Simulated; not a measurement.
# V2N3: energy landscapes, part 2 of 2

This session takes V2N3 and sets out to break the symmetry and see whether a relaxation comes back.

DFT PBEsol, scalar-relativistic, plane waves, PAW.

### 8 Relaxation of the disturbed structure

File input.yaml:

```yaml
crystal:
  lattice:
    - [2.7561963729, -0.0226562182, 0.1603161415]
    - [-1.3977190469, 2.4699998082, -0.2856374211]
    - [0.3573567109, -0.528886209, 5.6509983238]
  atoms:
    - { symbol: V, position: [0.6734177694, 0.2151623977, 0.3038353993] }
    - { symbol: V, position: [0.38049683, 0.7621833073, 0.736619574] }
    - { symbol: "N", position: [0.0293262945, 0.0007847576, 0.4639542273] }
    - { symbol: "N", position: [0.066262847, 0.1346881107, 0.081095849] }
    - { symbol: "N", position: [-0.1495037409, -0.1128185733, 0.9144949504] }
basis:
  ecutwfc: 420
kpoints:
  mp_grid: { grid: [12, 12, 6] }
hamiltonian:
  xc: pbesol
scf:
  occupations: { method: gaussian, width: 0.15 }
output:
  forces: true
  stress: true
  eigenvalues: true
relax:
  adjacent_minimum: "off"
  f_tol: 0.01
  max_steps: 80
  cell: { stress_tol: 0.1 }
```

Command:

```bash
dft run input.yaml --threads 2 --pin off --max-ram 5120MiB --backend cpu --events-out ev --progress --plain --runs-dir out
```

The log of the run:

```text
Warning: RAYON_NUM_THREADS=2 ignored (pool sized by the plan → 2); use --threads N
Engine: dft, x86_64-unknown-linux-gnu
Pseudopotentials: kind: paw
Pseudopotential: V, paw, valence charge 13, recommended cutoff 420 eV (normal), V.paw
Pseudopotential: N, paw, valence charge 5, recommended cutoff 420 eV (normal), N.paw
Functional definition: PBEsol
  exchange = pbesol_x
  correlation = pbesol_c
Crystal: 5 atoms, lattice volume = 37.855 Å³
Basis set: ecut = 420 eV, 739 PW (Γ), exchange–correlation on 40×40×80 points (8 copies of the dense FFT grid, shifted against one another)
Bands: 26, of which v1, the nominal top of the filled ones, is band 21 counted from 1 (20 counted from 0)
Symmetry: 1 space group operations
Space group: P1 (ITA 1), of the structure as read, at distance tolerance 3.4e-5 Å
k-points: 436 of 864 (time reversal used)
Non-local potential: V, projectors of the file, l = 0: 3, l = 1: 2, l = 2: 3, l = 3: 1
Non-local potential: N, projectors of the file, l = 0: 2, l = 1: 2, l = 2: 1
PAW form: soft (Blöchl's): semilocal exchange-correlation on the pseudo side does not see the compensation charge
PAW frozen core: V, regenerated for the run's functional, and the local potential with it (the file was generated under x = pbe(κ = 0.804, μ = 0.2195149727645171), c = pbe(β = 0.06672455060314922))
PAW frozen core: N, regenerated for the run's functional, and the local potential with it (the file was generated under x = pbe(κ = 0.804, μ = 0.2195149727645171), c = pbe(β = 0.06672455060314922))
PAW one-centre angular grid: V, 590 points (default); XC on 64 Gauss nodes
PAW one-centre angular grid: N, 110 points (default); XC on 64 Gauss nodes
Initial density: superposition of atomic densities (neutral atoms: chi_scale 0, normalization atom), corrected by the library's trained network
Initial wavefunctions: pseudopotential atomic-orbital guess
Functional: x = pbesol(κ = 0.804, μ = 0.12345679012345678), c = pbesol(β = 0.046)
SCF iter   1: F=—  HF=-6902.379588 eV  |F-HF|=—  |Δ(HF+E_count)|=         —  Δρ=2.59e-2  dr2=2.80e-1  ethr=1.77e-3  ⟨swp⟩=5.1  Hψ=44529  notcnv=0
preconditioner: auto → Kerker (q_TF=auto, 2.765 Å⁻¹)  [metal: Δε(μ)=0.004 eV  Ē_g=10.421 eV  σ=0.150 eV  W_gap=0.02  n_scr=14 (ndim 8)  ℏωp=30.2 eV  f_vac=0.000  D(μ)=2.78/eV (n_scr^D=32)]
SCF iter   2: F=—  HF=-6902.345044 eV  |F-HF|=—  |Δ(HF+E_count)|=   3.45e-2  Δρ=1.24e-2  dr2=7.59e-2  ethr=6.82e-4  ⟨swp⟩=2.0  Hψ=16402  notcnv=0  defer=105
SCF iter   3: F=—  HF=-6902.334062 eV  |F-HF|=—  |Δ(HF+E_count)|=   1.10e-2  Δρ=2.41e-3  dr2=5.05e-3  ethr=1.85e-4  ⟨swp⟩=2.0  Hψ=13330  notcnv=0  defer=105
SCF iter   4: F=—  HF=-6902.332991 eV  |F-HF|=—  |Δ(HF+E_count)|=   1.07e-3  Δρ=6.80e-4  dr2=5.07e-4  ethr=1.23e-5  ⟨swp⟩=2.1  Hψ=13098  notcnv=0  defer=105
SCF iter   5: F=—  HF=-6902.332880 eV  |F-HF|=—  |Δ(HF+E_count)|=   1.10e-4  Δρ=2.36e-4  dr2=3.48e-5  ethr=1.24e-6  ⟨swp⟩=2.0  Hψ=14778  notcnv=0  defer=105
SCF iter   6: F=—  HF=-6902.332870 eV  |F-HF|=—  |Δ(HF+E_count)|=   9.88e-6  Δρ=6.82e-5  dr2=1.97e-6  ethr=8.50e-8  ⟨swp⟩=2.1  Hψ=15539  notcnv=0  defer=139
SCF iter   7: F=—  HF=-6902.332870 eV  |F-HF|=—  |Δ(HF+E_count)|=   2.80e-7  Δρ=2.12e-5  dr2=2.32e-7  ethr=4.81e-9  ⟨swp⟩=2.0  Hψ=16620  notcnv=0  defer=141
SCF iter   8: F=-6902.332870 eV  HF=-6902.332870 eV  |F-HF|=2.36e-9  |Δ(HF+E_count)|=   2.23e-8  Δρ=5.31e-6  dr2=8.30e-9  ethr=2.44e-10  ⟨swp⟩=6.4  Hψ=39484  notcnv=0
SCF 1 converged in 8 iterations: F = -6902.332870 eV  dr2 = 8.30e-9
relax step   1: F+E_penalty+E_count = -6902.33287001 eV  Δ(F+E_penalty+E_count) = +0.000e0 eV  max|allowed force component| = 1.084e1 eV/Å  Δτ_max = 0.0000 Å  P = +121.404 GPa  Ω = 37.855 Å³  (8 SCF iters, dr2 threshold 1.00e-7 eV, accepted)
Crystal: 5 atoms, lattice volume = 41.373 Å³
Basis set: ecut = 420 eV, 811 PW (Γ), exchange–correlation on 40×40×80 points (8 copies of the dense FFT grid, shifted against one another)
Initial density: handed on by an earlier stage of this run
Initial wavefunctions: those handed on with the density
iter 1 solved again at ethr=2.71e-3 eV; its pass at ethr=3.10e-3 eV (dr2=1.11e0 eV) is discarded
SCF iter   1: F=—  HF=-6906.931260 eV  |F-HF|=—  |Δ(HF+E_count)|=         —  Δρ=5.50e-2  dr2=1.12e0  ethr=2.71e-3  ⟨swp⟩=1.0  Hψ=67534  notcnv=0
preconditioner: auto → Kerker (q_TF=auto, 2.724 Å⁻¹)  [metal: Δε(μ)=0.003 eV  Ē_g=9.332 eV  σ=0.150 eV  W_gap=0.01  n_scr=14 (ndim 8)  ℏωp=28.9 eV  f_vac=0.000  D(μ)=2.82/eV (n_scr^D=32)]
SCF iter   2: F=—  HF=-6906.718950 eV  |F-HF|=—  |Δ(HF+E_count)|=   2.12e-1  Δρ=2.70e-2  dr2=2.58e-1  ethr=2.71e-3  ⟨swp⟩=2.5  Hψ=18039  notcnv=0
SCF iter   3: F=—  HF=-6906.645448 eV  |F-HF|=—  |Δ(HF+E_count)|=   7.35e-2  Δρ=4.61e-3  dr2=8.16e-3  ethr=6.30e-4  ⟨swp⟩=2.0  Hψ=21403  notcnv=0  defer=125
SCF iter   4: F=—  HF=-6906.643867 eV  |F-HF|=—  |Δ(HF+E_count)|=   1.58e-3  Δρ=1.30e-3  dr2=8.45e-4  ethr=1.99e-5  ⟨swp⟩=2.2  Hψ=17109  notcnv=0  defer=125
SCF iter   5: F=—  HF=-6906.643811 eV  |F-HF|=—  |Δ(HF+E_count)|=   5.59e-5  Δρ=4.22e-4  dr2=1.95e-4  ethr=2.06e-6  ⟨swp⟩=2.3  Hψ=16249  notcnv=0  defer=125
SCF iter   6: F=—  HF=-6906.643784 eV  |F-HF|=—  |Δ(HF+E_count)|=   2.75e-5  Δρ=1.21e-4  dr2=2.37e-5  ethr=4.75e-7  ⟨swp⟩=2.1  Hψ=12774  notcnv=0  defer=125
SCF iter   7: F=—  HF=-6906.643780 eV  |F-HF|=—  |Δ(HF+E_count)|=   4.01e-6  Δρ=3.28e-5  dr2=1.45e-6  ethr=5.78e-8  ⟨swp⟩=2.4  Hψ=15438  notcnv=0  defer=125
SCF iter   8: F=-6906.643779 eV  HF=-6906.643779 eV  |F-HF|=7.21e-8  |Δ(HF+E_count)|=   2.27e-7  Δρ=1.70e-5  dr2=1.03e-7  ethr=1.22e-9  ⟨swp⟩=6.8  Hψ=46998  notcnv=0
SCF 2 converged in 8 iterations: F = -6906.643779 eV  dr2 = 1.03e-7
relax step   2: F+E_penalty+E_count = -6906.64377929 eV  Δ(F+E_penalty+E_count) = -4.311e0 eV  max|allowed force component| = 6.615e0 eV/Å  Δτ_max = 0.0956 Å  P = +45.360 GPa  Ω = 41.373 Å³  energy of the carried Pulay correction = -1.676e-2 eV  (8 SCF iters, dr2 threshold 5.00e-7 eV, accepted)
Crystal: 5 atoms, lattice volume = 43.513 Å³
Basis set: ecut = 420 eV, 845 PW (Γ), exchange–correlation on 40×40×80 points (8 copies of the dense FFT grid, shifted against one another)
iter 1 solved again at ethr=1.85e-3 eV; its pass at ethr=3.10e-3 eV (dr2=7.57e-1 eV) is discarded
SCF iter   1: F=—  HF=-6908.384723 eV  |F-HF|=—  |Δ(HF+E_count)|=         —  Δρ=3.63e-2  dr2=7.71e-1  ethr=1.85e-3  ⟨swp⟩=1.0  Hψ=67670  notcnv=0
preconditioner: auto → Kerker (q_TF=auto, 2.701 Å⁻¹)  [metal: Δε(μ)=0.008 eV  Ē_g=8.949 eV  σ=0.150 eV  W_gap=0.03  n_scr=14 (ndim 8)  ℏωp=28.1 eV  f_vac=0.000  D(μ)=2.72/eV (n_scr^D=32)]
SCF iter   2: F=—  HF=-6908.289468 eV  |F-HF|=—  |Δ(HF+E_count)|=   9.53e-2  Δρ=1.60e-2  dr2=1.64e-1  ethr=1.85e-3  ⟨swp⟩=2.0  Hψ=13400  notcnv=0  defer=1
SCF iter   3: F=—  HF=-6908.261846 eV  |F-HF|=—  |Δ(HF+E_count)|=   2.76e-2  Δρ=3.54e-3  dr2=7.11e-3  ethr=3.99e-4  ⟨swp⟩=2.1  Hψ=15353  notcnv=0  defer=1
SCF iter   4: F=—  HF=-6908.260426 eV  |F-HF|=—  |Δ(HF+E_count)|=   1.42e-3  Δρ=1.21e-3  dr2=5.16e-4  ethr=1.74e-5  ⟨swp⟩=2.3  Hψ=19086  notcnv=0  defer=1
SCF iter   5: F=—  HF=-6908.260322 eV  |F-HF|=—  |Δ(HF+E_count)|=   1.04e-4  Δρ=3.57e-4  dr2=4.83e-5  ethr=1.26e-6  ⟨swp⟩=2.0  Hψ=16514  notcnv=0  defer=1
SCF iter   6: F=—  HF=-6908.260363 eV  |F-HF|=—  |Δ(HF+E_count)|=   4.11e-5  Δρ=9.17e-5  dr2=6.55e-6  ethr=1.18e-7  ⟨swp⟩=2.0  Hψ=16063  notcnv=0  defer=1
SCF iter   7: F=—  HF=-6908.260363 eV  |F-HF|=—  |Δ(HF+E_count)|=   7.02e-7  Δρ=3.23e-5  dr2=9.59e-7  ethr=1.60e-8  ⟨swp⟩=2.4  Hψ=15818  notcnv=0  defer=1
SCF iter   8: F=-6908.260362 eV  HF=-6908.260362 eV  |F-HF|=2.77e-8  |Δ(HF+E_count)|=   9.30e-8  Δρ=8.98e-6  dr2=4.36e-8  ethr=1.22e-9  ⟨swp⟩=6.2  Hψ=45588  notcnv=0
SCF 3 converged in 8 iterations: F = -6908.260362 eV  dr2 = 4.36e-8
relax step   3: F+E_penalty+E_count = -6908.26036238 eV  Δ(F+E_penalty+E_count) = -1.617e0 eV  max|allowed force component| = 3.598e0 eV/Å  Δτ_max = 0.1019 Å  P = +12.082 GPa  Ω = 43.513 Å³  energy of the carried Pulay correction = -2.625e-2 eV  (8 SCF iters, dr2 threshold 5.00e-7 eV, accepted)
[... from here on, the SCF cycles and remarks between the steps are left out ...]
relax step   4: F+E_penalty+E_count = -6909.17248829 eV  Δ(F+E_penalty+E_count) = -9.121e-1 eV  max|allowed force component| = 2.100e0 eV/Å  Δτ_max = 0.0949 Å  P = +7.620 GPa  Ω = 42.893 Å³  energy of the carried Pulay correction = -2.355e-2 eV  (8 SCF iters, dr2 threshold 5.00e-7 eV, accepted)
relax step   5: F+E_penalty+E_count = -6909.76932494 eV  Δ(F+E_penalty+E_count) = -5.968e-1 eV  max|allowed force component| = 1.177e0 eV/Å  Δτ_max = 0.2000 Å  P = +1.555 GPa  Ω = 42.619 Å³  energy of the carried Pulay correction = -2.234e-2 eV  (7 SCF iters, dr2 threshold 5.00e-7 eV, accepted)
relax step   6: F+E_penalty+E_count = -6910.10650208 eV  Δ(F+E_penalty+E_count) = -3.372e-1 eV  max|allowed force component| = 1.107e0 eV/Å  Δτ_max = 0.1322 Å  P = -2.512 GPa  Ω = 42.153 Å³  energy of the carried Pulay correction = -2.027e-2 eV  (8 SCF iters, dr2 threshold 5.00e-7 eV, accepted)
relax step   7: F+E_penalty+E_count = -6910.49707330 eV  Δ(F+E_penalty+E_count) = -3.906e-1 eV  max|allowed force component| = 1.460e0 eV/Å  Δτ_max = 0.2000 Å  P = -4.643 GPa  Ω = 41.635 Å³  energy of the carried Pulay correction = -1.794e-2 eV  (8 SCF iters, dr2 threshold 5.00e-7 eV, accepted)
relax step   8: F+E_penalty+E_count = -6910.72175243 eV  Δ(F+E_penalty+E_count) = -2.247e-1 eV  max|allowed force component| = 2.172e-1 eV/Å  Δτ_max = 0.0898 Å  P = -1.193 GPa  Ω = 41.281 Å³  energy of the carried Pulay correction = -1.634e-2 eV  (7 SCF iters, dr2 threshold 5.00e-7 eV, accepted)
relax step   9: F+E_penalty+E_count = -6910.72426386 eV  Δ(F+E_penalty+E_count) = -2.511e-3 eV  max|allowed force component| = 9.251e-2 eV/Å  Δτ_max = 0.0072 Å  P = +1.314 GPa  Ω = 40.951 Å³  energy of the carried Pulay correction = -1.483e-2 eV  (6 SCF iters, dr2 threshold 5.00e-7 eV, accepted)
relax step  10: F+E_penalty+E_count = -6910.72464430 eV  Δ(F+E_penalty+E_count) = -3.804e-4 eV  max|allowed force component| = 7.435e-3 eV/Å  Δτ_max = 0.0020 Å  P = +0.005 GPa  Ω = 41.123 Å³  energy of the carried Pulay correction = -1.562e-2 eV  (6 SCF iters, dr2 threshold 5.00e-7 eV, accepted)
relax step  11: F+E_penalty+E_count = -6910.83892436 eV  Δ(F+E_penalty+E_count) = -1.143e-1 eV  max|allowed force component| = 6.696e-2 eV/Å  Δτ_max = 0.0000 Å  P = +3.343 GPa  Ω = 41.123 Å³  stress off target by 8.05e0 GPa  SCF on the basis re-selected at this cell (its energy is not comparable with the rows above)  (8 SCF iters)
relax step  12: F+E_penalty+E_count = -6910.85180064 eV  Δ(F+E_penalty+E_count) = -1.288e-2 eV  max|allowed force component| = 4.883e-2 eV/Å  Δτ_max = 0.0068 Å  P = +0.212 GPa  Ω = 41.452 Å³  energy of the carried Pulay correction = -1.529e-3 eV  (7 SCF iters, dr2 threshold 5.00e-7 eV, accepted)
relax step  13: F+E_penalty+E_count = -6910.85189045 eV  Δ(F+E_penalty+E_count) = -8.981e-5 eV  max|allowed force component| = 1.099e-3 eV/Å  Δτ_max = 0.0016 Å  P = -0.006 GPa  Ω = 41.474 Å³  energy of the carried Pulay correction = -1.642e-3 eV  (6 SCF iters, dr2 threshold 5.00e-7 eV, accepted)
iter 1 solved again at ethr=5.16e-8 eV; its pass at ethr=3.10e-3 eV (dr2=2.11e-5 eV) is discarded
SCF iter   1: F=—  HF=-6910.853831 eV  |F-HF|=—  |Δ(HF+E_count)|=         —  Δρ=1.51e-4  dr2=7.38e-7  ethr=5.16e-8  ⟨swp⟩=4.0  Hψ=77631  notcnv=0
preconditioner: auto → Kerker (q_TF=auto, 2.723 Å⁻¹)  [metal: Δε(μ)=0.038 eV  Ē_g=9.212 eV  σ=0.150 eV  W_gap=0.14  n_scr=10 (ndim 8)  ℏωp=28.8 eV  f_vac=0.000  D(μ)=2.20/eV (n_scr^D=24)]
SCF iter   2: F=—  HF=-6910.853830 eV  |F-HF|=—  |Δ(HF+E_count)|=   7.55e-7  Δρ=7.86e-5  dr2=1.83e-7  ethr=1.80e-9  ⟨swp⟩=2.3  Hψ=15047  notcnv=0
SCF iter   3: F=—  HF=-6910.853832 eV  |F-HF|=—  |Δ(HF+E_count)|=   1.66e-6  Δρ=5.75e-6  dr2=2.61e-9  ethr=4.46e-10  ⟨swp⟩=2.0  Hψ=15427  notcnv=0
SCF iter   4: F=—  HF=-6910.853832 eV  |F-HF|=—  |Δ(HF+E_count)|=   5.11e-9  Δρ=8.43e-7  dr2=3.38e-10  ethr=6.37e-12  ⟨swp⟩=3.0  Hψ=20339  notcnv=0
iter 5 did not close the SCF: its close was put off for the readings that it lacked (scf_convergence_deferred on its scf_iter line)
SCF iter   5: F=-6910.853832 eV  HF=-6910.853832 eV  |F-HF|=1.34e-10  |Δ(HF+E_count)|=  4.00e-11  Δρ=3.72e-7  dr2=1.76e-10  ethr=1.00e-12  ⟨swp⟩=1.0  Hψ=11440  notcnv=0
SCF iter   6: F=-6910.853832 eV  HF=-6910.853832 eV  |F-HF|=1.09e-11  |Δ(HF+E_count)|=  1.64e-11  Δρ=1.50e-7  dr2=1.60e-11  ethr=1.00e-12  ⟨swp⟩=3.3  Hψ=37505  notcnv=0
SCF 14 converged in 6 iterations: F = -6910.853832 eV  dr2 = 1.60e-11
relax step  14: F+E_penalty+E_count = -6910.85383159 eV  Δ(F+E_penalty+E_count) = -1.941e-3 eV  max|allowed force component| = 1.057e-3 eV/Å  Δτ_max = 0.0000 Å  P = +0.004 GPa  Ω = 41.474 Å³  stress off target by 8.97e-2 GPa  SCF on the basis re-selected at this cell (its energy is not comparable with the rows above)  (6 SCF iters)
basis re-selected at this cell: Δ(F+E_penalty+E_count) = -1.941e-3 eV, ΔP = +0.010 GPa vs the last step (what re-selecting the basis moved, of the pressure what is left beyond the Pulay correction that the steps carried, after the strain that the cell walked since its last selection, with what the two solves' SCF thresholds leave and, on support functions, any second-order correction that the steps lacked; it is no measure of the basis error at this ecutwfc). This SCF's stress stands 8.97e-2 GPa from its target on what of the cell is left free (relax.cell.stress_tol is 1.00e-1 GPa) and its largest allowed force component is 1.06e-3 eV/Å (relax.f_tol is 1.00e-2 eV/Å): within both
SCF converged after 6 iterations
Free energy (F): -6910.853832 eV
Harris-Foulkes:  -6910.853832 eV  (|F-HF|=1.09e-11)
Internal energy: -6910.829089 eV  (E = F + TS)
E sigma→0 (E₀):  -6910.841460 eV
Entropy (-TS):   -0.024743 eV (-4.949 meV/atom)
Fermi energy:    16.319203 eV
--- Per-component energies (eV) ---
  E_band       = -226.182652
  E_kinetic    = 1073.020877
  E_local      = -2343.506418  (includes V_loc(G=0)·N_el)
  E_nonlocal   = 44.726896
  E_hartree    = 1005.526966
  E_xc         = -440.346528
  E_vxc        = -561.636564  (∫ρ·V_xc dr)
  E_paw        = -2538.779530  (= ΣΔE_a)
  E_vpaw       = -449.842204  (= ΣTr[D̂ρ^β])
  E_aug_tail   = 0.000819  (compensation charges beyond the density's cutoff)
  E_ewald      = -3711.855826
  E_core_change = 0.383655  (= ΣΔE_core)
  E_smearing   = -0.024743  (= −TS)
  E_closure    = -0.000000  (closes the sum)
  Σ components = -6910.853832   (vs F -6910.853832, Δ=0.00e0)
--- Forces (eV/Å), atoms counted from 1 ---
  atom   1  V      0.00027657     0.00020583    -0.00099358
  atom   2  V     -0.00025399    -0.00010253     0.00105699
  atom   3  N     -0.00001735    -0.00007319     0.00006705
  atom   4  N     -0.00034126     0.00000641    -0.00100534
  atom   5  N      0.00033604    -0.00003653     0.00087488
  max |Σ_I F_I| component: 2.72e-9 eV/Å
--- Stress (GPa, compression-positive) ---
       -0.008413      -0.018816      -0.041952
       -0.018816      -0.000842       0.057370
       -0.041952       0.057370       0.022550
  P = ⅓ Tr σ = 0.0044 GPa (0.044 kbar)
--- Band table (eV; the first three rows and the last of 436) ---
  k-point 0: bands = ["-48.1004", "-48.0624", "-22.1926", "-21.8963", "-21.8393", "-21.8391", "-21.8223", "-21.8219", "-4.2301", "-0.2980", "3.2589", "8.8943", "10.6929", "11.6266", "11.6275", "12.6853", "12.6880", "14.2605", "14.2618", "15.7010", "16.7263", "16.7279", "17.4342", "18.4275", "18.4319", "20.0362"]
  k-point 1: bands = ["-48.1003", "-48.0625", "-22.1893", "-21.8998", "-21.8394", "-21.8391", "-21.8223", "-21.8219", "-4.2105", "-0.4025", "3.4971", "8.2507", "11.3521", "11.6661", "11.6670", "12.5408", "12.5432", "14.4694", "14.4710", "15.5439", "16.7077", "16.7093", "17.4343", "18.2092", "18.2130", "20.0173"]
  k-point 2: bands = ["-48.1001", "-48.0627", "-22.1825", "-21.9071", "-21.8394", "-21.8391", "-21.8223", "-21.8218", "-4.1696", "-0.5935", "4.0398", "7.2901", "11.7841", "11.7851", "12.2600", "12.2619", "12.3550", "14.8894", "14.8918", "15.1296", "16.6236", "16.6250", "17.4356", "17.8256", "17.8281", "19.9799"]
  k-point 435: bands = ["-47.9990", "-47.9870", "-22.4442", "-22.3919", "-21.9845", "-21.9484", "-21.9310", "-21.8691", "-3.0472", "0.8850", "4.7278", "7.8307", "8.2993", "9.1549", "11.3117", "11.3901", "11.5580", "13.9820", "14.4718", "15.7073", "16.6372", "18.1113", "18.6560", "18.8121", "18.9259", "19.0649"]
--- Relaxed structure (12 steps of the walk, 12 accepted, 2 SCFs on fresh bases) ---
  F+E_penalty+E_count = -6910.85383159 eV   max|allowed force component| = 1.057e-3 eV/Å   (the final SCF, on the basis selected at the relaxed cell)
  cell:  # Å, volume = 41.4739 Å³
    - [2.780166499840653, 0.00017130099082290212, 0.00038790885257658503]
    - [-1.3899342582355991, 2.407595088938869, -0.000627494267152473]
    - [0.0008287111716425155, -0.0010730211348225493, 6.195909027382982]
  atoms:
    - { symbol: V, position: [0.6666276095789991, 0.33336640261133, 0.3020675687640092] }
    - { symbol: V, position: [0.33337143907694383, 0.6666322019279142, 0.6979322625105391] }
    - { symbol: N, position: [9.663258045937976e-7, 1.3473603343820825e-6, 0.49999948907084635] }
    - { symbol: N, position: [5.876476573349458e-6, -2.3982288840431582e-5, 0.1074617745625529] }
    - { symbol: N, position: [-5.8914583209499464e-6, 2.403038926203371e-5, 0.8925389050920525] }
```

Run time: 2.6 min. Hardware: 2 threads of Intel Xeon 6975P-C (Granite Rapids), shared host; peak memory 0.72 GiB.

Step by step:

```
step  energy from step 1 (eV/cell)  largest force component (eV/Å)  pressure (GPa)  volume (Å³)
   1                        0.0000                         10.8351          121.40        37.85
   2                       -4.3109                          6.6148           45.36        41.37
   3                       -5.9275                          3.5979           12.08        43.51
   4                       -6.8396                          2.1005            7.62        42.89
   5                       -7.4365                          1.1767            1.55        42.62
   6                       -7.7736                          1.1075           -2.51        42.15
   7                       -8.1642                          1.4602           -4.64        41.63
   8                       -8.3889                          0.2172           -1.19        41.28
   9                       -8.3914                          0.0925            1.31        40.95
  10                       -8.3918                          0.0074            0.01        41.12
  11                       -8.5061                          0.0670            3.34        41.12
  12                       -8.5189                          0.0488            0.21        41.45
  13                       -8.5190                          0.0011           -0.01        41.47
  14                       -8.5210                          0.0011            0.00        41.47
```

Step 1 is the start. Steps 11, 14 each repeat the geometry before them on a plane-wave basis chosen anew, so the energy can jump there without any move.

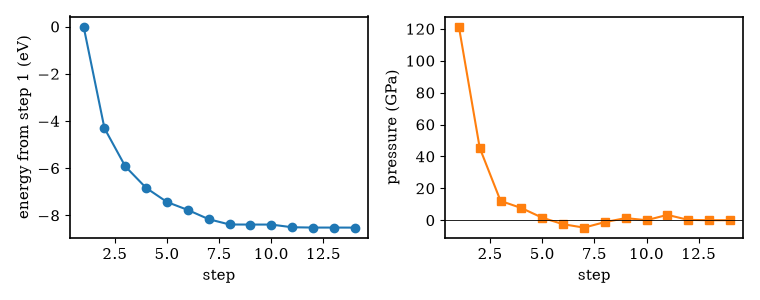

Energy and pressure along the relaxation.

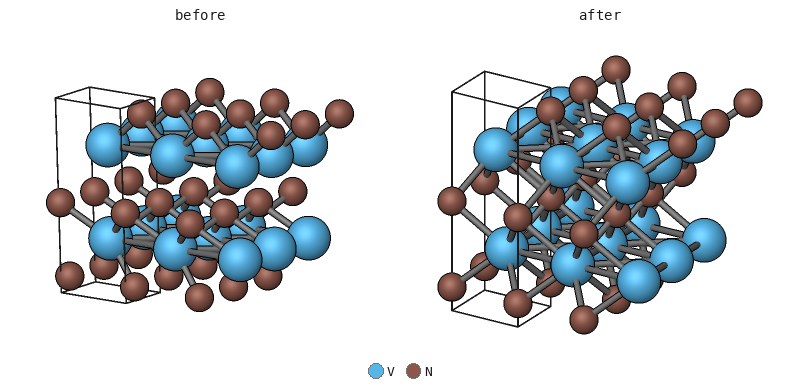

Before and after, at one scale.

|  | before | after | change |
| --- | --- | --- | --- |
| a (Å) | 2.761 | 2.780 | +0.7 % |
| b (Å) | 2.852 | 2.780 | -2.5 % |
| c (Å) | 5.687 | 6.196 | +8.9 % |
| α (°) | 102.17 | 90.03 | -11.9 % |
| β (°) | 83.04 | 89.98 | +8.4 % |
| γ (°) | 120.14 | 119.99 | -0.1 % |
| volume (Å³/atom) | 7.57 | 8.29 | +9.6 % |
| shortest distance (Å) | 1.088 | 1.332 | +22.4 % |
| space group (0.01 Å) | P1 | P-3m1 | changed |

### 9 What came out

The summary covers parts 1 to 2. Changes of volume or cell count from the first structure of part 1.

| quantity | value |
| --- | --- |
| cost of the disturbance (test of stability by relaxation, step 3) | 1135.4 meV/atom |
| end of the relaxation, from the reference (test of stability by relaxation, step 3) | -0.0 meV/atom |
| final space group (test of stability by relaxation, step 3) | P-3m1 (tolerance 0.05 Å; reference P-3m1) |
| cost of the disturbance (symmetry broken, then relaxed, step 6) | 1704.2 meV/atom |
| end of the relaxation, from the reference (symmetry broken, then relaxed, step 6) | -0.0 meV/atom |
| final space group (symmetry broken, then relaxed, step 6) | P-3m1 (tolerance 0.05 Å; reference P-3m1) |
| volume change (symmetry broken, then relaxed, step 6) | +0.02 % |

In words: Test of stability by relaxation, step 3: it comes back to the reference (within 1.5 meV/atom), so the structure resists this disturbance. Symmetry broken, then relaxed, step 6: the relaxation returns to the undisturbed structure, within 1.5 meV/atom: a sign of a true local minimum against this disturbance. The final runs have no spin polarisation, so a magnetic state may lie lower. Where forces pass 15 eV/Å atoms stand far too close, the PAW spheres overlap strongly and those numbers are rough.
